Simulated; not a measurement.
**Run report: CH6AlNO, molecular dynamics (part 1 of 2)**

- system: CH6AlNO
- method: RKS BLYP-d3bj/def2-SVP

The geometry comes from this level: PBE0-D4/def2-TZVP. Figures and captions count atoms from 1; the log counts them from 0 in places.

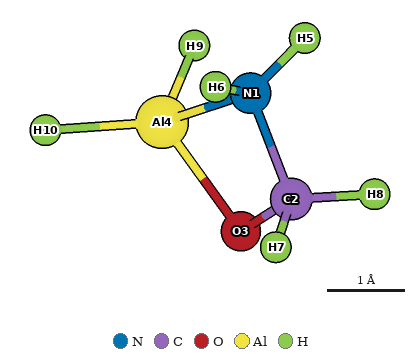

*The structure as given in the input (ball-and-stick view, seen at a tilt; atoms are numbered from 1 in the order of the input). Sticks mark near contacts.*

Bond lengths as drawn: Al–H 1.59 Å, Al–N 2.06 Å, Al–O 1.78 Å, C–H 1.10 Å, C–N 1.51 Å, C–O 1.37 Å and H–N 1.01 Å.

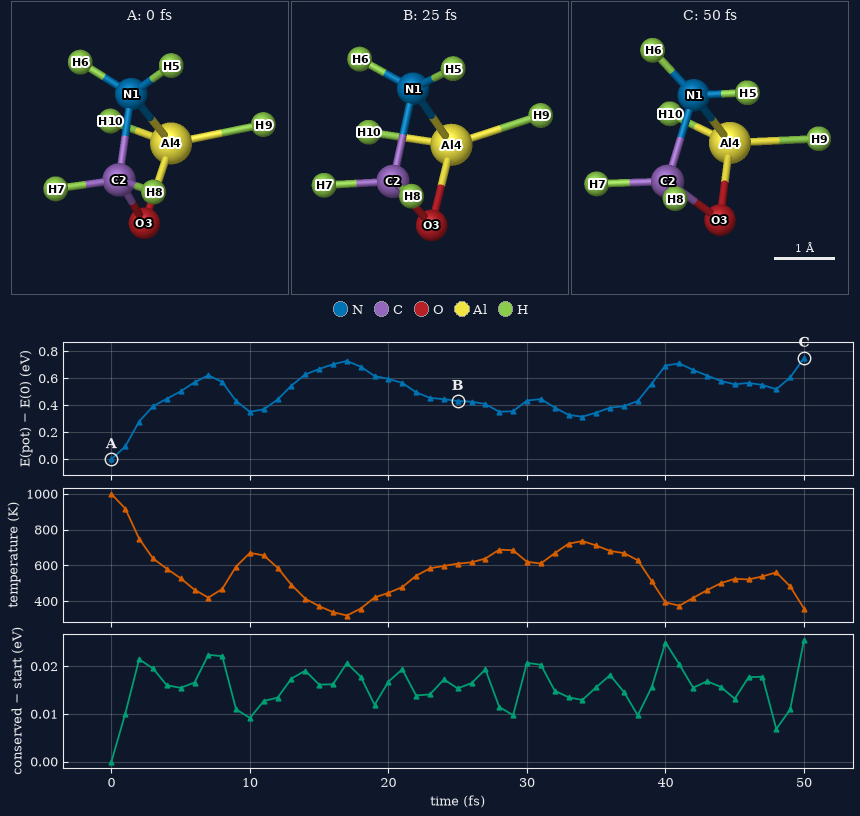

*Frames of the molecular dynamics (ball-and-stick, seen at an oblique angle) above the curves, on which the letters mark them.*

The trajectory kept here has 51 frames over 50 fs. The temperature starts at 1000 K, ranges from 320 to 1000 K and averages 575 K over the second half. The potential energy ends 0.751 eV above its first value. The conserved quantity stays within 0.026 eV. After an unweighted best fit of the last frame on the first, the root-mean-square displacement is 0.33 Å, and O3 has moved furthest (0.60 Å).

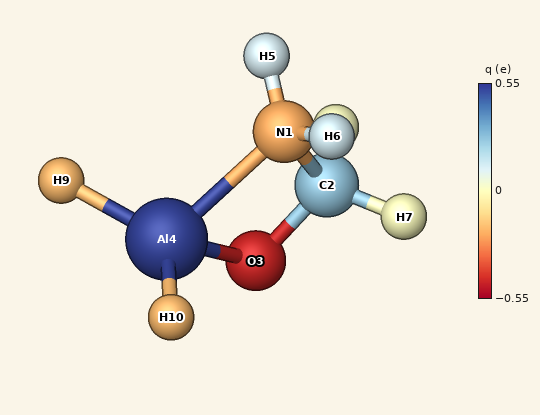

*Mulliken charges, as the colour of each atom (ball-and-stick view, seen at an oblique angle; atoms are numbered from 1 in the order of the input).*

By element: N −0.21, C +0.26, O −0.46, Al +0.52 and H −0.19 to +0.13 e.

These pictures come from the run below.

## Input
```yaml
crystal:
  periodic: [false, false, false]
  atoms:
    - {symbol: N, position_ang: [-0.755942, 0.292375, 0.355702]}
    - {symbol: C, position_ang: [0.649934, 0.835599, 0.404368]}
    - {symbol: O, position_ang: [1.397241, -0.032953, -0.345322]}
    - {symbol: Al, position_ang: [0.114822, -1.184482, -0.786018]}
    - {symbol: H, position_ang: [-1.409751, 0.918552, -0.097570]}
    - {symbol: H, position_ang: [-1.123184, 0.047278, 1.266713]}
    - {symbol: H, position_ang: [0.968295, 0.879314, 1.455118]}
    - {symbol: H, position_ang: [0.646085, 1.856774, -0.000650]}
    - {symbol: H, position_ang: [-0.461185, -1.106062, -2.268518]}
    - {symbol: H, position_ang: [0.056787, -2.557496, 0.019076]}
basis:
  gaussian: {orbitals: def2-SVP}
hamiltonian: {xc: {name: BLYP}, dispersion: d3bj}
md: {timestep: 1 fs, n_steps: 50, ensemble: nvt_nose_hoover, temperature: 1000, initial_velocities: maxwell_boltzmann, seed: 903}
```

Launch command:
```bash
dft run in.yaml --threads 2 --pin off --events-out ev --progress --plain --max-ram 4352MiB
```

## The program's output
```
Functional definition: BLYP
  name "BLYP"
  cite "Becke, Phys. Rev. A 38, 3098 (1988) doi:10.1103/PhysRevA.38.3098"
  cite "Lee, Yang & Parr, Phys. Rev. B 37, 785 (1988) doi:10.1103/PhysRevB.37.785"
  parameter beta = 0.0042
  parameter a = 0.04918
  parameter b = 0.132
  parameter c = 0.2533
  parameter d = 0.349
  exchange = b88_x(beta = beta)
  correlation = lyp_c(a = a, b = b, c = c, d = d)
1014 factors; their error is unknown
mean field evaluation 1: about -11252.5979 eV, gradient 7.0e1 eV
mean field evaluation 2: about -11205.4403 eV, gradient 1.6e2 eV
mean field evaluation 4: about -11262.0985 eV, gradient 1.7e1 eV
mean field evaluation 8: about -11262.6203 eV, gradient 2.8e-1 eV
mean field evaluation 16: about -11262.5663 eV, gradient 6.7e-5 eV
mean field -11262.56627626 eV, -413.8916766109 hartree, gradient 6.7e-5 eV, S^2 0.000000; 0 other end points of the search recorded, 0 dependent functions left out
the calculation of the forces begins
reference -11262.56661366 eV, -413.8916890100 hartree; 20, 20 occupied and 70, 70 virtual orbitals, 1014 factors
md step     0: t =     0.00 fs  T =  1000.0 K  F+E_penalty+E_count = -11262.95328360 eV  E_kin = 1.034080 eV  conserved = -11261.91920361 eV  (26 SCF iters)
these checks for a lower state are left out or cut short: starts, cluster_reference, orbital_swaps, neighbouring_geometries, increment
1014 factors; their error is unknown
mean field -11262.47250659 eV, -413.8882306390 hartree, gradient 1.9e-5 eV, S^2 0.000000; 0 other end points of the search recorded, 0 dependent functions left out
the calculation of the forces begins
reference -11262.47284484 eV, -413.8882430695 hartree; 20, 20 occupied and 70, 70 virtual orbitals, 1014 factors
md step     1: t =     1.00 fs  T =   918.0 K  F+E_penalty+E_count = -11262.85844443 eV  E_kin = 0.949289 eV  conserved = -11261.90915740 eV  (30 SCF iters, 3 dispersion substeps)
[... from here on the SCF iterations and repeated set-up lines of each step are left out, up to the last step ...]
md step     2: t =     2.00 fs  T =   750.4 K  F+E_penalty+E_count = -11262.67366765 eV  E_kin = 0.775966 eV  conserved = -11261.89772105 eV  (30 SCF iters, 3 dispersion substeps)
md step     3: t =     3.00 fs  T =   639.2 K  F+E_penalty+E_count = -11262.56052839 eV  E_kin = 0.660946 eV  conserved = -11261.89965051 eV  (29 SCF iters, 3 dispersion substeps)
md step     4: t =     4.00 fs  T =   581.7 K  F+E_penalty+E_count = -11262.50455583 eV  E_kin = 0.601532 eV  conserved = -11261.90317959 eV  (31 SCF iters, 3 dispersion substeps)
md step     5: t =     5.00 fs  T =   528.2 K  F+E_penalty+E_count = -11262.44968389 eV  E_kin = 0.546242 eV  conserved = -11261.90372523 eV  (30 SCF iters, 3 dispersion substeps)
md step     6: t =     6.00 fs  T =   464.3 K  F+E_penalty+E_count = -11262.38225267 eV  E_kin = 0.480094 eV  conserved = -11261.90260438 eV  (30 SCF iters, 3 dispersion substeps)
md step     7: t =     7.00 fs  T =   420.1 K  F+E_penalty+E_count = -11262.33057084 eV  E_kin = 0.434431 eV  conserved = -11261.89677952 eV  (30 SCF iters, 3 dispersion substeps)
md step     8: t =     8.00 fs  T =   468.4 K  F+E_penalty+E_count = -11262.38057082 eV  E_kin = 0.484370 eV  conserved = -11261.89708921 eV  (30 SCF iters, 3 dispersion substeps)
md step     9: t =     9.00 fs  T =   593.9 K  F+E_penalty+E_count = -11262.52107390 eV  E_kin = 0.614091 eV  conserved = -11261.90822570 eV  (30 SCF iters, 3 dispersion substeps)
md step    10: t =    10.00 fs  T =   670.4 K  F+E_penalty+E_count = -11262.60160761 eV  E_kin = 0.693285 eV  conserved = -11261.91004218 eV  (30 SCF iters, 3 dispersion substeps)
md step    11: t =    11.00 fs  T =   656.2 K  F+E_penalty+E_count = -11262.58275129 eV  E_kin = 0.678526 eV  conserved = -11261.90649059 eV  (30 SCF iters, 3 dispersion substeps)
md step    12: t =    12.00 fs  T =   587.1 K  F+E_penalty+E_count = -11262.51007603 eV  E_kin = 0.607128 eV  conserved = -11261.90577015 eV  (30 SCF iters, 3 dispersion substeps)
md step    13: t =    13.00 fs  T =   491.4 K  F+E_penalty+E_count = -11262.40659285 eV  E_kin = 0.508174 eV  conserved = -11261.90177042 eV  (30 SCF iters, 3 dispersion substeps)
md step    14: t =    14.00 fs  T =   413.9 K  F+E_penalty+E_count = -11262.32430689 eV  E_kin = 0.428021 eV  conserved = -11261.90012986 eV  (29 SCF iters, 3 dispersion substeps)
md step    15: t =    15.00 fs  T =   372.4 K  F+E_penalty+E_count = -11262.28383320 eV  E_kin = 0.385093 eV  conserved = -11261.90306011 eV  (30 SCF iters, 3 dispersion substeps)
md step    16: t =    16.00 fs  T =   338.8 K  F+E_penalty+E_count = -11262.24854952 eV  E_kin = 0.350372 eV  conserved = -11261.90297421 eV  (29 SCF iters, 3 dispersion substeps)
md step    17: t =    17.00 fs  T =   320.1 K  F+E_penalty+E_count = -11262.22425319 eV  E_kin = 0.331017 eV  conserved = -11261.89852106 eV  (28 SCF iters, 3 dispersion substeps)
md step    18: t =    18.00 fs  T =   359.0 K  F+E_penalty+E_count = -11262.26680341 eV  E_kin = 0.371248 eV  conserved = -11261.90139221 eV  (30 SCF iters, 3 dispersion substeps)
md step    19: t =    19.00 fs  T =   420.9 K  F+E_penalty+E_count = -11262.33601529 eV  E_kin = 0.435252 eV  conserved = -11261.90728620 eV  (30 SCF iters, 3 dispersion substeps)
md step    20: t =    20.00 fs  T =   447.0 K  F+E_penalty+E_count = -11262.35726528 eV  E_kin = 0.462186 eV  conserved = -11261.90241993 eV  (30 SCF iters, 3 dispersion substeps)
md step    21: t =    21.00 fs  T =   479.1 K  F+E_penalty+E_count = -11262.38703888 eV  E_kin = 0.495470 eV  conserved = -11261.89983627 eV  (30 SCF iters, 3 dispersion substeps)
md step    22: t =    22.00 fs  T =   542.5 K  F+E_penalty+E_count = -11262.45698342 eV  E_kin = 0.560988 eV  conserved = -11261.90534196 eV  (30 SCF iters, 3 dispersion substeps)
md step    23: t =    23.00 fs  T =   584.1 K  F+E_penalty+E_count = -11262.49849500 eV  E_kin = 0.603999 eV  conserved = -11261.90508833 eV  (30 SCF iters, 3 dispersion substeps)
md step    24: t =    24.00 fs  T =   597.3 K  F+E_penalty+E_count = -11262.50766976 eV  E_kin = 0.617652 eV  conserved = -11261.90197050 eV  (30 SCF iters, 3 dispersion substeps)
md step    25: t =    25.00 fs  T =   610.3 K  F+E_penalty+E_count = -11262.52149360 eV  E_kin = 0.631050 eV  conserved = -11261.90384005 eV  (30 SCF iters, 3 dispersion substeps)
md step    26: t =    26.00 fs  T =   617.3 K  F+E_penalty+E_count = -11262.52618861 eV  E_kin = 0.638376 eV  conserved = -11261.90272991 eV  (30 SCF iters, 3 dispersion substeps)
md step    27: t =    27.00 fs  T =   638.7 K  F+E_penalty+E_count = -11262.54383085 eV  E_kin = 0.660498 eV  conserved = -11261.89985989 eV  (30 SCF iters, 3 dispersion substeps)
md step    28: t =    28.00 fs  T =   688.3 K  F+E_penalty+E_count = -11262.60117667 eV  E_kin = 0.711716 eV  conserved = -11261.90774135 eV  (30 SCF iters, 3 dispersion substeps)
md step    29: t =    29.00 fs  T =   684.5 K  F+E_penalty+E_count = -11262.59719705 eV  E_kin = 0.707868 eV  conserved = -11261.90947343 eV  (30 SCF iters, 3 dispersion substeps)
md step    30: t =    30.00 fs  T =   620.4 K  F+E_penalty+E_count = -11262.51801913 eV  E_kin = 0.641496 eV  conserved = -11261.89848655 eV  (29 SCF iters, 3 dispersion substeps)
md step    31: t =    31.00 fs  T =   611.0 K  F+E_penalty+E_count = -11262.50699879 eV  E_kin = 0.631852 eV  conserved = -11261.89887962 eV  (30 SCF iters, 3 dispersion substeps)
md step    32: t =    32.00 fs  T =   668.1 K  F+E_penalty+E_count = -11262.56957609 eV  E_kin = 0.690902 eV  conserved = -11261.90430076 eV  (29 SCF iters, 3 dispersion substeps)
md step    33: t =    33.00 fs  T =   721.6 K  F+E_penalty+E_count = -11262.62414866 eV  E_kin = 0.746171 eV  conserved = -11261.90571513 eV  (30 SCF iters, 3 dispersion substeps)
md step    34: t =    34.00 fs  T =   736.6 K  F+E_penalty+E_count = -11262.63800801 eV  E_kin = 0.761742 eV  conserved = -11261.90626711 eV  (29 SCF iters, 3 dispersion substeps)
md step    35: t =    35.00 fs  T =   711.7 K  F+E_penalty+E_count = -11262.60720259 eV  E_kin = 0.735908 eV  conserved = -11261.90359081 eV  (30 SCF iters, 3 dispersion substeps)
md step    36: t =    36.00 fs  T =   681.0 K  F+E_penalty+E_count = -11262.57073943 eV  E_kin = 0.704234 eV  conserved = -11261.90105615 eV  (28 SCF iters, 3 dispersion substeps)
md step    37: t =    37.00 fs  T =   669.1 K  F+E_penalty+E_count = -11262.55967406 eV  E_kin = 0.691877 eV  conserved = -11261.90458467 eV  (30 SCF iters, 3 dispersion substeps)
md step    38: t =    38.00 fs  T =   629.3 K  F+E_penalty+E_count = -11262.52121720 eV  E_kin = 0.650719 eV  conserved = -11261.90948740 eV  (30 SCF iters, 3 dispersion substeps)
md step    39: t =    39.00 fs  T =   512.5 K  F+E_penalty+E_count = -11262.39258924 eV  E_kin = 0.529954 eV  conserved = -11261.90361146 eV  (30 SCF iters, 3 dispersion substeps)
md step    40: t =    40.00 fs  T =   393.5 K  F+E_penalty+E_count = -11262.25857450 eV  E_kin = 0.406955 eV  conserved = -11261.89422217 eV  (30 SCF iters, 3 dispersion substeps)
md step    41: t =    41.00 fs  T =   374.9 K  F+E_penalty+E_count = -11262.24246908 eV  E_kin = 0.387702 eV  conserved = -11261.89880193 eV  (31 SCF iters, 3 dispersion substeps)
md step    42: t =    42.00 fs  T =   419.1 K  F+E_penalty+E_count = -11262.29148208 eV  E_kin = 0.433345 eV  conserved = -11261.90370822 eV  (30 SCF iters, 3 dispersion substeps)
md step    43: t =    43.00 fs  T =   461.6 K  F+E_penalty+E_count = -11262.33230501 eV  E_kin = 0.477305 eV  conserved = -11261.90233276 eV  (30 SCF iters, 3 dispersion substeps)
md step    44: t =    44.00 fs  T =   501.2 K  F+E_penalty+E_count = -11262.37246745 eV  E_kin = 0.518254 eV  conserved = -11261.90353309 eV  (30 SCF iters, 3 dispersion substeps)
md step    45: t =    45.00 fs  T =   525.1 K  F+E_penalty+E_count = -11262.39752867 eV  E_kin = 0.543006 eV  conserved = -11261.90601945 eV  (29 SCF iters, 3 dispersion substeps)
md step    46: t =    46.00 fs  T =   521.7 K  F+E_penalty+E_count = -11262.38714638 eV  E_kin = 0.539432 eV  conserved = -11261.90149028 eV  (30 SCF iters, 3 dispersion substeps)
md step    47: t =    47.00 fs  T =   538.8 K  F+E_penalty+E_count = -11262.40244649 eV  E_kin = 0.557191 eV  conserved = -11261.90140115 eV  (30 SCF iters, 3 dispersion substeps)
md step    48: t =    48.00 fs  T =   561.3 K  F+E_penalty+E_count = -11262.43417872 eV  E_kin = 0.580478 eV  conserved = -11261.91236502 eV  (30 SCF iters, 3 dispersion substeps)
md step    49: t =    49.00 fs  T =   483.0 K  F+E_penalty+E_count = -11262.34656930 eV  E_kin = 0.499433 eV  conserved = -11261.90824737 eV  (30 SCF iters, 3 dispersion substeps)
these checks for a lower state are left out or cut short: starts, cluster_reference, orbital_swaps, neighbouring_geometries, increment
1014 factors; their error is unknown
mean field -11261.82001653 eV, -413.8642520717 hartree, gradient 2.7e-5 eV, S^2 0.000000; 0 other end points of the search recorded, 0 dependent functions left out
the calculation of the forces begins
reference -11261.82035282 eV, -413.8642644303 hartree; 20, 20 occupied and 70, 70 virtual orbitals, 1014 factors
1014 factors; their error is unknown
mean field evaluation 416: about -11261.8751 eV, gradient 3.7e-1 eV
mean field -11261.82001653 eV, -413.8642520717 hartree, gradient 3.4e-5 eV, S^2 0.000000; 1 other end points of the search recorded, 0 dependent functions left out
the calculation of the forces begins
reference -11261.82035282 eV, -413.8642644303 hartree; 20, 20 occupied and 70, 70 virtual orbitals, 1014 factors
md step    50: t =    50.00 fs  T =   359.0 K  F+E_penalty+E_count = -11262.20181486 eV  E_kin = 0.371255 eV  conserved = -11261.89369436 eV  (28 SCF iters, 3 dispersion substeps)
Total energy: -11262.20215115 eV, -413.8782952600 hartree
Atom 0 at    -0.745375     0.358387     0.308312 Å, force     1.077269    -1.854949     3.997202 eV/Å
Atom 1 at     0.719890     0.755153     0.595181 Å, force    -0.257816     0.224799     0.409531 eV/Å
Atom 2 at     1.298159     0.141107    -0.521907 Å, force     0.610594    -0.235827     1.247647 eV/Å
Atom 3 at     0.116782    -1.272031    -0.758587 Å, force     0.659524     1.695069    -0.518448 eV/Å
Atom 4 at    -0.960813     0.833568    -0.497771 Å, force    -1.675122     2.321921    -2.407268 eV/Å
Atom 5 at    -1.402106     0.396788     1.136780 Å, force     0.255068     0.224065    -1.191969 eV/Å
Atom 6 at     0.960416     0.448323     1.726875 Å, force    -0.161588    -0.277908    -1.800899 eV/Å
Atom 7 at     0.880966     1.893185     0.646833 Å, force    -0.236091    -0.836816    -0.464150 eV/Å
Atom 8 at    -0.148641    -1.451257    -2.286426 Å, force    -0.264308     0.093416    -0.489204 eV/Å
Atom 9 at    -0.113024    -2.460192     0.101252 Å, force    -0.007530    -1.353771     1.217556 eV/Å
Dipole moment:    -0.528177     0.492941     0.512583 e Å
```

## Trajectory as extended XYZ (Å, eV, eV/Å), 20 of the 51 frames kept, from step=0 to step=50
```
10
Properties=species:S:1:pos:R:3:forces:R:3 step=0 time_fs=0.0 energy=-11262.95328 temperature=1000.0
N    -0.7559    0.2924    0.3557   -0.0458  -0.2500  -0.1461
C     0.6499    0.8356    0.4044    0.2800   0.0615  -0.0258
O     1.3972   -0.0330   -0.3453    0.8197  -0.0293  -0.2183
Al    0.1148   -1.1845   -0.7860   -0.2690  -0.7141  -0.3950
H    -1.4098    0.9186   -0.0976   -0.5084   0.4370  -0.2899
H    -1.1232    0.0473    1.2667   -0.3132  -0.1595   0.6439
H     0.9683    0.8793    1.4551    0.1302   0.1030   0.6139
H     0.6461    1.8568   -0.0006   -0.0371   0.6161  -0.1534
H    -0.4612   -1.1061   -2.2685   -0.0456   0.0181  -0.0931
H     0.0568   -2.5575    0.0191   -0.0108  -0.0828   0.0638
```

Timing: the run behind this (10 atoms in its input) took 67 s (wall time) on 2 threads of Arm Neoverse V2. The host was shared, and the program was a development build.
